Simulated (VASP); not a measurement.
# Fe2O3 (Hematite): magnetic orders

Wanted: the lowest of several collinear orders of Fe2O3 (Hematite). The start is a cell from a database of measured crystal structures.

Main program and level: VASP 6.6.1; r2SCAN, DFT+U (Fe d 5 eV), spin-polarised, from parallel moments; plane waves and PAW (Fe, O), in the first sound run; inputs show where later runs differ.

### Step 1. Starting point

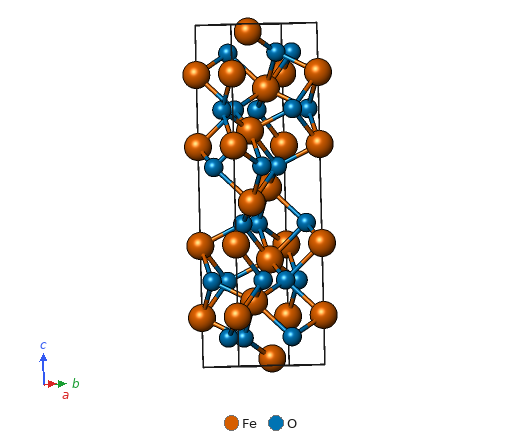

The cell as given, slightly off an axis (iron orange, oxygen blue). This picture shows the conventional cell, with its axes. Some periodic images of atoms are drawn too.

### Step 2. Magnetic order, start order fm, signs ++++

Each run starts from other signs of the moments at the same geometry and cutoff; gentle mixing helps it keep them. Any wave vector in a name is a fraction of the reciprocal vectors of the first cell as typed.

INCAR

```
SYSTEM = Fe2O3
PREC = Normal
ENCUT = 480
EDIFF = 1E-06
NELM = 150
ISMEAR = 0
SIGMA = 0.05
LREAL = .FALSE.
ALGO = Normal
METAGGA = R2SCAN
LASPH = .TRUE.
NBANDS = 49
ISPIN = 2
MAGMOM = 3 3 3 3 0 0 0 0 0 0
LDAU = .TRUE.
LDAUTYPE = 2
LDAUL = 2 -1
LDAUU = 5 0
LDAUJ = 0 0
LDAUPRINT = 1
LMAXMIX = 4
LORBIT = 11
LWAVE = .FALSE.
LCHARG = .TRUE.
KPAR = 2
AMIX = 0.2
BMIX = 1E-04
AMIX_MAG = 0.8
BMIX_MAG = 1E-04
```

POSCAR

```
Fe2O3
1.0
    2.5190000000      1.4543453281      4.5906666667
   -2.5190000000      1.4543453281      4.5906666667
    0.0000000000     -2.9086906562      4.5906666667
Fe O
4 6
Direct
    0.3553000000      0.3553000000      0.3553000000
    0.1447000000      0.1447000000      0.1447000000
    0.6447000000      0.6447000000      0.6447000000
    0.8553000000      0.8553000000      0.8553000000
    0.5559000000      0.2500000000      0.9441000000
    0.2500000000      0.9441000000      0.5559000000
    0.9441000000      0.5559000000      0.2500000000
    0.4441000000      0.7500000000      0.0559000000
    0.7500000000      0.0559000000      0.4441000000
    0.0559000000      0.4441000000      0.7500000000
```

KPOINTS

```
Automatic mesh
0
Gamma
4 4 4
0 0 0
```

Potentials, in the order of the species: Fe and O (PBE family, release 64).

Command:

```bash
> mpirun -np 2 vasp_std
```

Output:

```text
[banner, memory and clock lines left out]
running    2 mpi-ranks, on    1 nodes
 distrk:  each k-point on    1 cores,    2 groups
 distr:  one band on    1 cores,    1 groups

 POSCAR found type information on POSCAR FeO
 POSCAR found :  2 types and      10 ions
|                                                                             |
|               ----> ADVICE to this user running VASP <----                  |
|                                                                             |
|     You enforced a specific xc type in the INCAR file but a different       |
|     [... a line on the potential file left out ...]
|     I HOPE YOU KNOW WHAT YOU ARE DOING!                                     |
|                                                                             |

 LDA part: xc-table for (None), standard interpolation
 POSCAR, INCAR and KPOINTS ok, starting setup
 FFT: planning ... GRIDC
 FFT: planning ... GRID_SOFT
 FFT: planning ... GRID
 WAVECAR not read
 entering main loop
       N       E                     dE             d eps       ncg     rms          rms(c)
DAV:   1     0.772290470072E+03    0.77229E+03   -0.30402E+04  2548   0.160E+03
DAV:   2     0.741895723807E+01   -0.76487E+03   -0.69236E+03  2656   0.424E+02
DAV:   3    -0.130471313762E+03   -0.13789E+03   -0.13099E+03  2935   0.203E+02
DAV:   4    -0.136626624749E+03   -0.61553E+01   -0.61155E+01  3175   0.465E+01
DAV:   5    -0.136790978446E+03   -0.16435E+00   -0.16407E+00  3128   0.718E+00    0.570E+01
DAV:   6    -0.103537804814E+03    0.33253E+02   -0.57769E+01  3678   0.885E+01    0.600E+01
DAV:   7    -0.101900263856E+03    0.16375E+01   -0.22175E+01  3780   0.514E+01    0.598E+01
DAV:   8    -0.102723309357E+03   -0.82305E+00   -0.31971E+00  3306   0.210E+01    0.347E+01
DAV:   9    -0.102682945367E+03    0.40364E-01   -0.78794E+00  3657   0.455E+01    0.348E+01
DAV:  10    -0.102773306352E+03   -0.90361E-01   -0.25858E+00  3540   0.236E+01    0.129E+00
DAV:  11    -0.102793131781E+03   -0.19825E-01   -0.17355E-01  2746   0.300E+00    0.965E-01
DAV:  12    -0.102792421946E+03    0.70984E-03   -0.12344E-02  3038   0.657E-01    0.115E+00
DAV:  13    -0.102791840222E+03    0.58172E-03   -0.91193E-03  3235   0.610E-01    0.309E-01
DAV:  14    -0.102792698416E+03   -0.85819E-03   -0.17431E-03  3601   0.528E-01    0.192E-01
DAV:  15    -0.102793089807E+03   -0.39139E-03   -0.73719E-04  3242   0.336E-01    0.108E-01
DAV:  16    -0.102793129695E+03   -0.39888E-04   -0.23053E-04  3171   0.152E-01    0.695E-02
DAV:  17    -0.102793124512E+03    0.51833E-05   -0.62656E-05  3326   0.553E-02    0.179E-02
DAV:  18    -0.102793121560E+03    0.29520E-05   -0.26435E-06  2124   0.167E-02    0.178E-02
DAV:  19    -0.102793123069E+03   -0.15090E-05   -0.10810E-06  1503   0.113E-02    0.870E-03
DAV:  20    -0.102793123169E+03   -0.10011E-06   -0.80934E-07  1391   0.107E-02
   1 F= -.10279312E+03 E0= -.10279312E+03  d E =-.287644E-16  mag=    20.0000
```

Run time: 5 min. Hardware: 2 MPI ranks of AMD EPYC 7R43, shared host; peak memory 0.42 GiB; 9.9 min of CPU time.

The logs omit lines about the potential files and the build; timing stands in the text.

Parts of OUTCAR (step 2):

```text
ion  position               nearest neighbor table
   1  0.355  0.355  0.355-   9 1.95  10 1.95   8 1.95   7 2.12   5 2.12   6 2.12   2 2.90   3 2.97
                             3 2.97   3 2.97
   2  0.145  0.145  0.145-   8 1.95  10 1.95   9 1.95   7 2.12   5 2.12   6 2.12   1 2.90   4 2.97
                             4 2.97   4 2.97
   3  0.645  0.645  0.645-   6 1.95   7 1.95   5 1.95  10 2.12   9 2.12   8 2.12   4 2.90   1 2.97
                             1 2.97   1 2.97
   4  0.855  0.855  0.855-   5 1.95   7 1.95   6 1.95  10 2.12   9 2.12   8 2.12   3 2.90   2 2.97
                             2 2.97   2 2.97
   5  0.556  0.250  0.944-   4 1.95   3 1.95   1 2.12   2 2.12
   6  0.250  0.944  0.556-   3 1.95   4 1.95   1 2.12   2 2.12
   7  0.944  0.556  0.250-   3 1.95   4 1.95   1 2.12   2 2.12
   8  0.444  0.750  0.056-   2 1.95   1 1.95   3 2.12   4 2.12
   9  0.750  0.056  0.444-   1 1.95   2 1.95   3 2.12   4 2.12
  10  0.056  0.444  0.750-   1 1.95   2 1.95   3 2.12   4 2.12

  LATTYP: Found a trigonal (rhomboedric) cell.
 ALAT       =     5.4345838643
 COS(alpha) =     0.5703114900

 Subroutine GETGRP returns: Found 12 space group operations
 (whereof  6 operations were pure point group operations)

The static configuration has the point symmetry S_6 .
 The point group associated with its full space group is D_3d.

 Found     13 irreducible k-points:

   k-points           NKPTS =     13   k-points in BZ     NKDIM =     13   number of bands    NBANDS=     49

   dimension x,y,z NGX =    30 NGY =   30 NGZ =   30
   dimension x,y,z NGXF=    60 NGYF=   60 NGZF=   60

   ENCUT  =  480.0 eV  35.28 Ry    5.94 a.u.   9.71  9.71  9.71*2*pi/ulx,y,z

   NELECT =      68.0000    total number of electrons

 k-points in reciprocal lattice and weights: Automatic mesh
   0.00000000  0.00000000  0.00000000       0.016
   0.25000000 -0.00000000  0.00000000       0.094
   0.50000000 -0.00000000  0.00000000       0.047
   0.25000000  0.25000000  0.00000000       0.094
   0.50000000  0.25000000  0.00000000       0.188
  -0.25000000  0.25000000  0.00000000       0.094
   0.50000000  0.50000000  0.00000000       0.047
   0.25000000  0.25000000  0.25000000       0.031
   0.50000000  0.25000000  0.25000000       0.094
  -0.25000000  0.25000000  0.25000000       0.094
   0.50000000  0.50000000  0.25000000       0.094
  -0.25000000  0.50000000  0.25000000       0.094
   0.50000000  0.50000000  0.50000000       0.016

atom =   1  type =  1  l = 2

 onsite density matrix

spin component  1

  1.0202 -0.0388  0.0000 -0.0058  0.0000
 -0.0388  1.0359 -0.0000 -0.0000 -0.0058
  0.0000 -0.0000  0.9902  0.0000  0.0000
 -0.0058 -0.0000  0.0000  1.0359  0.0388
  0.0000 -0.0058  0.0000  0.0388  1.0202

spin component  2

  0.1262 -0.0919  0.0000 -0.0174  0.0000
 -0.0919  0.1755 -0.0000  0.0000 -0.0174
  0.0000 -0.0000  0.0643  0.0000  0.0000
 -0.0174  0.0000  0.0000  0.1755  0.0919
  0.0000 -0.0174  0.0000  0.0919  0.1262

 occupancies and eigenvectors

  o =  0.0541  v =  0.0000  0.0000  0.0000  0.0000  0.0000 -0.1482 -0.0006 -0.0000 -0.6103  0.7782      0.0000  0.0000  0.0000  0.0000  0.0000  0.0000  0.0000  0.0000  0.0000  0.0000
  o =  0.0541  v =  0.0000  0.0000  0.0000  0.0000  0.0000 -0.7782 -0.6103  0.0000  0.0006 -0.1482      0.0000  0.0000  0.0000  0.0000  0.0000  0.0000  0.0000  0.0000  0.0000  0.0000
  o =  0.0643  v =  0.0000  0.0000  0.0000  0.0000  0.0000  0.0000 -0.0000 -1.0000  0.0000 -0.0000      0.0000  0.0000  0.0000  0.0000  0.0000  0.0000  0.0000  0.0000  0.0000  0.0000
  o =  0.2476  v =  0.0000  0.0000  0.0000  0.0000  0.0000  0.1136  0.0000 -0.0000 -0.7922 -0.5996      0.0000  0.0000  0.0000  0.0000  0.0000  0.0000  0.0000  0.0000  0.0000  0.0000
  o =  0.2476  v =  0.0000  0.0000  0.0000  0.0000  0.0000 -0.5996  0.7922 -0.0000  0.0000 -0.1136      0.0000  0.0000  0.0000  0.0000  0.0000  0.0000  0.0000  0.0000  0.0000  0.0000
  o =  0.9881  v = -0.1144 -0.0000 -0.0000 -0.6341  0.7648  0.0000  0.0000  0.0000  0.0000  0.0000      0.0000  0.0000  0.0000  0.0000  0.0000  0.0000  0.0000  0.0000  0.0000  0.0000
  o =  0.9881  v =  0.7648  0.6341 -0.0000 -0.0000  0.1144  0.0000  0.0000  0.0000  0.0000  0.0000      0.0000  0.0000  0.0000  0.0000  0.0000  0.0000  0.0000  0.0000  0.0000  0.0000
  o =  0.9902  v =  0.0000  0.0000  1.0000 -0.0000  0.0000  0.0000  0.0000  0.0000  0.0000  0.0000      0.0000  0.0000  0.0000  0.0000  0.0000  0.0000  0.0000  0.0000  0.0000  0.0000
  o =  1.0680  v =  0.0938 -0.0000 -0.0000 -0.7733 -0.6271  0.0000  0.0000  0.0000  0.0000  0.0000      0.0000  0.0000  0.0000  0.0000  0.0000  0.0000  0.0000  0.0000  0.0000  0.0000
  o =  1.0680  v = -0.6271  0.7733 -0.0000 -0.0000 -0.0938  0.0000  0.0000  0.0000  0.0000  0.0000      0.0000  0.0000  0.0000  0.0000  0.0000  0.0000  0.0000  0.0000  0.0000  0.0000

atom =   2  type =  1  l = 2

 onsite density matrix

spin component  1

  1.0202  0.0388 -0.0000 -0.0058 -0.0000
  0.0388  1.0359 -0.0000  0.0000 -0.0058
 -0.0000 -0.0000  0.9902 -0.0000  0.0000
 -0.0058  0.0000 -0.0000  1.0359 -0.0388
 -0.0000 -0.0058  0.0000 -0.0388  1.0202

spin component  2

  0.1262  0.0919 -0.0000 -0.0174 -0.0000
  0.0919  0.1755 -0.0000 -0.0000 -0.0174
 -0.0000 -0.0000  0.0643 -0.0000  0.0000
 -0.0174 -0.0000 -0.0000  0.1755 -0.0919
 -0.0000 -0.0174  0.0000 -0.0919  0.1262

 occupancies and eigenvectors

  o =  0.0541  v =  0.0000  0.0000  0.0000  0.0000  0.0000 -0.1483  0.0007  0.0000 -0.6103 -0.7782      0.0000  0.0000  0.0000  0.0000  0.0000  0.0000  0.0000  0.0000  0.0000  0.0000
  o =  0.0541  v =  0.0000  0.0000  0.0000  0.0000  0.0000 -0.7782  0.6103 -0.0000  0.0007  0.1483      0.0000  0.0000  0.0000  0.0000  0.0000  0.0000  0.0000  0.0000  0.0000  0.0000
  o =  0.0643  v =  0.0000  0.0000  0.0000  0.0000  0.0000 -0.0000 -0.0000 -1.0000 -0.0000 -0.0000      0.0000  0.0000  0.0000  0.0000  0.0000  0.0000  0.0000  0.0000  0.0000  0.0000
  o =  0.2476  v =  0.0000  0.0000  0.0000  0.0000  0.0000  0.1136  0.0001  0.0000 -0.7922  0.5996      0.0000  0.0000  0.0000  0.0000  0.0000  0.0000  0.0000  0.0000  0.0000  0.0000
  o =  0.2476  v =  0.0000  0.0000  0.0000  0.0000  0.0000 -0.5996 -0.7922  0.0000 -0.0001  0.1136      0.0000  0.0000  0.0000  0.0000  0.0000  0.0000  0.0000  0.0000  0.0000  0.0000
  o =  0.9881  v = -0.1145  0.0000  0.0000 -0.6341 -0.7648  0.0000  0.0000  0.0000  0.0000  0.0000      0.0000  0.0000  0.0000  0.0000  0.0000  0.0000  0.0000  0.0000  0.0000  0.0000
  o =  0.9881  v = -0.7648  0.6341 -0.0000  0.0000  0.1145  0.0000  0.0000  0.0000  0.0000  0.0000      0.0000  0.0000  0.0000  0.0000  0.0000  0.0000  0.0000  0.0000  0.0000  0.0000
[...]
onsite density matrix

spin component  1

spin component  2

 occupancies and eigenvectors

  o =  0.0541  v =  0.0000  0.0000  0.0000  0.0000  0.0000 -0.1474 -0.0001  0.0000 -0.6103 -0.7784      0.0000  0.0000  0.0000  0.0000  0.0000  0.0000  0.0000  0.0000  0.0000  0.0000
  o =  0.0541  v =  0.0000  0.0000  0.0000  0.0000  0.0000 -0.7784  0.6103 -0.0000 -0.0001  0.1474      0.0000  0.0000  0.0000  0.0000  0.0000  0.0000  0.0000  0.0000  0.0000  0.0000
  o =  0.0643  v =  0.0000  0.0000  0.0000  0.0000  0.0000 -0.0000 -0.0000 -1.0000 -0.0000 -0.0000      0.0000  0.0000  0.0000  0.0000  0.0000  0.0000  0.0000  0.0000  0.0000  0.0000
  o =  0.2476  v =  0.0000  0.0000  0.0000  0.0000  0.0000  0.1135 -0.0002  0.0000 -0.7922  0.5996      0.0000  0.0000  0.0000  0.0000  0.0000  0.0000  0.0000  0.0000  0.0000  0.0000
  o =  0.2476  v =  0.0000  0.0000  0.0000  0.0000  0.0000 -0.5996 -0.7922  0.0000  0.0002  0.1135      0.0000  0.0000  0.0000  0.0000  0.0000  0.0000  0.0000  0.0000  0.0000  0.0000
  o =  0.9881  v = -0.1145  0.0000  0.0000 -0.6341 -0.7648  0.0000  0.0000  0.0000  0.0000  0.0000      0.0000  0.0000  0.0000  0.0000  0.0000  0.0000  0.0000  0.0000  0.0000  0.0000
  o =  0.9881  v = -0.7648  0.6341 -0.0000  0.0000  0.1145  0.0000  0.0000  0.0000  0.0000  0.0000      0.0000  0.0000  0.0000  0.0000  0.0000  0.0000  0.0000  0.0000  0.0000  0.0000
  o =  0.9902  v = -0.0000 -0.0000 -1.0000 -0.0000 -0.0000  0.0000  0.0000  0.0000  0.0000  0.0000      0.0000  0.0000  0.0000  0.0000  0.0000  0.0000  0.0000  0.0000  0.0000  0.0000
  o =  1.0680  v =  0.0939  0.0001  0.0000 -0.7733  0.6271  0.0000  0.0000  0.0000  0.0000  0.0000      0.0000  0.0000  0.0000  0.0000  0.0000  0.0000  0.0000  0.0000  0.0000  0.0000
  o =  1.0680  v = -0.6271 -0.7733  0.0000 -0.0001  0.0939  0.0000  0.0000  0.0000  0.0000  0.0000      0.0000  0.0000  0.0000  0.0000  0.0000  0.0000  0.0000  0.0000  0.0000  0.0000

 average (electrostatic) potential at core
       1 -52.9172       2 -52.9172       3 -52.9172       4 -52.9172       5 -73.9990
       6 -73.9990       7 -73.9990       8 -73.9990       9 -73.9990      10 -73.9990

 E-fermi :   3.4719

 spin component 1
 k-point     1 :       0.0000    0.0000    0.0000
  band No.  band energies     occupation
    ...
     40       2.4608      1.00000
     41       2.7045      1.00000
     42       2.7045      1.00000
     43       3.1964      1.00000
     44       3.1964      1.00000
     45       8.4197      0.00000
     46      12.4275      0.00000
     47      14.4518      0.00000
     48      14.8804      0.00000
     49      15.5008      0.00000

 k-point     2 :       0.2500   -0.0000    0.0000
  band No.  band energies     occupation
    ...
     40       2.5151      1.00000
     41       2.7162      1.00000
     42       2.8048      1.00000
     43       2.8193      1.00000
     44       2.9805      1.00000
     45       9.6022      0.00000
     46      13.2945      0.00000
     47      13.6484      0.00000
     48      13.8113      0.00000
     49      14.3609      0.00000

 k-point     3 :       0.5000   -0.0000    0.0000
  band No.  band energies     occupation
    ...
     40       2.1029      1.00000
     41       2.3766      1.00000
     42       2.3766      1.00000
     43       2.9217      1.00000
     44       2.9217      1.00000
     45      11.7771      0.00000
     46      11.7771      0.00000
     47      13.2097      0.00000
     48      13.2097      0.00000
     49      14.9870      0.00000

 k-point     4 :       0.2500    0.2500    0.0000
  band No.  band energies     occupation
    ...
     40       2.4871      1.00000
     41       2.6442      1.00000
     42       2.7135      1.00000
     43       2.7813      1.00000
     44       3.1027      1.00000
     45       9.8731      0.00000
     46      13.1731      0.00000
     47      13.8702      0.00000
     48      13.9652      0.00000
     49      14.4173      0.00000

 k-point     5 :       0.5000    0.2500    0.0000
  band No.  band energies     occupation
    ...
     40       2.4902      1.00000
     41       2.5634      1.00000
     42       2.8130      1.00000
     43       2.8377      1.00000
     44       2.9734      1.00000
     45      11.4526      0.00000
     46      12.7127      0.00000
     47      13.1127      0.00000
     48      13.6951      0.00000
     49      14.0254      0.00000

 k-point     6 :      -0.2500    0.2500    0.0000
  band No.  band energies     occupation
    ...
     40       2.2376      1.00000
     41       2.4708      1.00000
     42       2.8468      1.00000
     43       2.9499      1.00000
     44       3.0344      1.00000
     45      10.9650      0.00000
     46      12.7615      0.00000
     47      13.0134      0.00000
     48      13.8457      0.00000
     49      14.0857      0.00000

  Total        1.0705702      1.0705702     -1.3522594      0.0000000      0.0000000      0.0000000
  in kB       16.9982026     16.9982026    -21.4707823      0.0000000      0.0000000      0.0000000
  external PRESSURE =       4.1752076 kB  Pullay stress =       0.0000000 kB

  energy-cutoff  :      480.00
  volume of cell :      100.91
      direct lattice vectors                 reciprocal lattice vectors
     2.519000000  1.454345328  4.590666667     0.198491465  0.114599101  0.072611095
    -2.519000000  1.454345328  4.590666667    -0.198491465  0.114599101  0.072611095
     0.000000000 -2.908690656  4.590666667     0.000000000 -0.229198201  0.072611095

 POSITION                                       TOTAL-FORCE (eV/Angst)
 -----------------------------------------------------------------------------------
      0.00000      0.00000      4.89319        -0.000000     -0.000000     -0.500954
      0.00000      0.00000      1.99281        -0.000000     -0.000000      0.500954
      0.00000      0.00000      8.87881        -0.000000     -0.000000      0.500954
      0.00000      0.00000     11.77919        -0.000000     -0.000000     -0.500954
      0.77056     -1.57404      8.03367        -0.117054     -0.202743     -0.000000
     -1.74844      0.11969      8.03367        -0.117054      0.202743     -0.000000
      0.97788      1.45435      8.03367         0.234107     -0.000000     -0.000000
     -0.77056      1.57404      5.73833         0.117054      0.202743     -0.000000
      1.74844     -0.11969      5.73833         0.117054     -0.202743     -0.000000
     -0.97788     -1.45435      5.73833        -0.234107     -0.000000     -0.000000
 -----------------------------------------------------------------------------------
    total drift:                               -0.000000      0.000000     -0.000000

  FREE ENERGIE OF THE ION-ELECTRON SYSTEM (eV)
  ---------------------------------------------------
  free  energy   TOTEN  =      -102.7931231687 eV

  energy  without entropy=     -102.7931231687  energy(sigma->0) =     -102.79312317

 total charge
# of ion       s       p       d       tot
------------------------------------------
    1        0.386   0.578   5.742   6.707
    2        0.386   0.578   5.742   6.707
    3        0.386   0.578   5.742   6.707
    4        0.386   0.578   5.742   6.707
    5        1.565   3.540   0.000   5.105
    6        1.565   3.540   0.000   5.105
    7        1.565   3.540   0.000   5.105
    8        1.565   3.540   0.000   5.105
    9        1.565   3.540   0.000   5.105
   10        1.565   3.540   0.000   5.105
--------------------------------------------------
tot         10.936  23.551  22.969  57.455

 magnetization (x)
# of ion       s       p       d       tot
------------------------------------------
    1        0.028   0.038   4.427   4.493
    2        0.028   0.038   4.427   4.493
    3        0.028   0.038   4.427   4.493
    4        0.028   0.038   4.427   4.493
    5        0.021   0.291   0.000   0.312
    6        0.021   0.291   0.000   0.312
    7        0.021   0.291   0.000   0.312
    8        0.021   0.291   0.000   0.312
    9        0.021   0.291   0.000   0.312
   10        0.021   0.291   0.000   0.312
--------------------------------------------------
tot          0.235   1.900  17.706  19.842

[... 6 further parts left out ...]
```

The magnetic state follows from one typed start and may not be the lowest. The gap is read on the k-mesh alone, so it is an upper bound where the band edges lie off the mesh. The PAW data sets were made with PBE, which is usual practice but a small mismatch for other functionals.

A gap read on the k-mesh alone can miss the band edges.

Numbers from this step:

* electronic cycles: 20
* electrons: 68
* free energy (TOTEN): -102.7931 eV
* Fermi energy: 3.472 eV
* moment of the cell, from the last line of the log: 20 μB
* metallic: no
* gap on the k-mesh: 2.583 eV
* least direct gap on the k-mesh: 2.745 eV

Spin moment in the PAW sphere by atom:

| atom | spin moment in the PAW sphere (μB) |
| --- | --- |
| Fe1 | 4.49 |
| Fe2 | 4.49 |
| Fe3 | 4.49 |
| Fe4 | 4.49 |
| O5 | 0.31 |
| O6 | 0.31 |
| O7 | 0.31 |
| O8 | 0.31 |
| O9 | 0.31 |
| O10 | 0.31 |

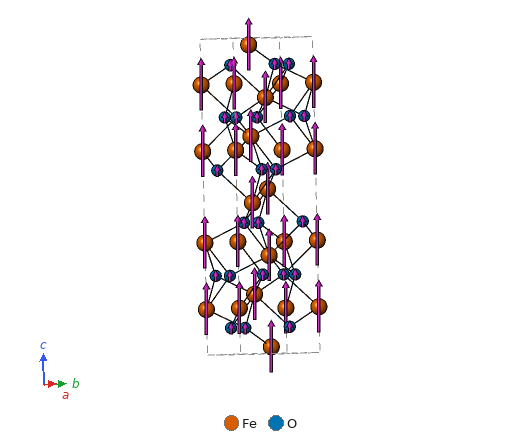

Spin moment in the PAW sphere as arrows, the longest 4.49 μB. Up and down stand for the sign. Arrows give size and sign along the axis of quantisation, drawn up and down the page. Each arrow also spans its atom, so small moments look longer than they are. Some periodic images of atoms are drawn too.

[end of part 1 of 5]

[Lines on the potential files, build, host, timing and source positions are cut from VASP's logs without a mark.]

[Logs are printed without paths, hosts, clocks, repeated set-up lines and the standing remarks that a program may print on its own settings, such as how far it seeks lower states.]

[Hosts, paths, dates, database ids (printed as entryN), source tags and the programs' standing remarks are cut or masked in the printed files.]

[Runs that stopped without an error message from VASP are left out.]

[In band tables of VASP the shares of atoms and orbitals are scaled to a sum of 1 inside the atoms' spheres.]
